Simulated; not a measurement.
# SnO₂: how far functionals differ on the gap

Cassiterite (SnO₂) in the tetragonal space group P4₂/mnm, with a = 4.769 Å and c = 3.211 Å. Every run used the same cell, in the unnamed code. It was relaxed with PBEsol.

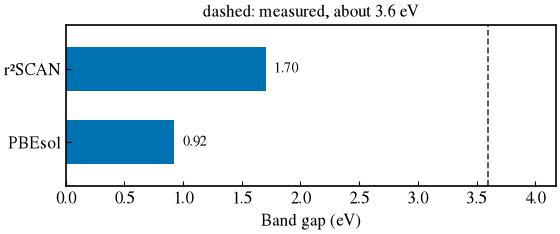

PBEsol gives the smallest gap, 0.92 eV, and r²SCAN the largest, 1.70 eV. Beside the measured gap of about 3.6 eV, PBEsol lies 74 % too low and r²SCAN 53 % too low. Both place the band edges at Γ, so the gap is direct. None of the runs has spin–orbit coupling, which would lower the gaps somewhat.

Values given without a source come from calculations.

Wall times in the study that this comes from, which may hold more runs than are used here (unnamed code, PBEsol, SnO2, 6 atoms, cutoff 600 eV), all on 4 threads of Arm Neoverse V1, shared host:

| run | k-mesh | dense mesh | runs | wall time |
| --- | --- | --- | --- | --- |
| SCF | 4×4×6 | – | 1 | 1.5 s |
| cell relaxation | 6×6×8 | – | 2 | 6.3 to 17 s each |
| SCF, dense-mesh levels and bands, from a saved state | 6×6×8 | 10×10×16 | 1 | 11 s |
| SCF and states at listed k-points, from a saved state | 6×6×8 | – | 1 | 7.2 s |
| relaxation of atoms and states at listed k-points | 4×4×6 | – | 6 | 4.5 to 6.7 s each |
| DFPT phonons | 6×6×8 | – | 1 | 2.5 min |

Each time is that of one step. Some steps read the files of earlier runs, which need not all be listed here.
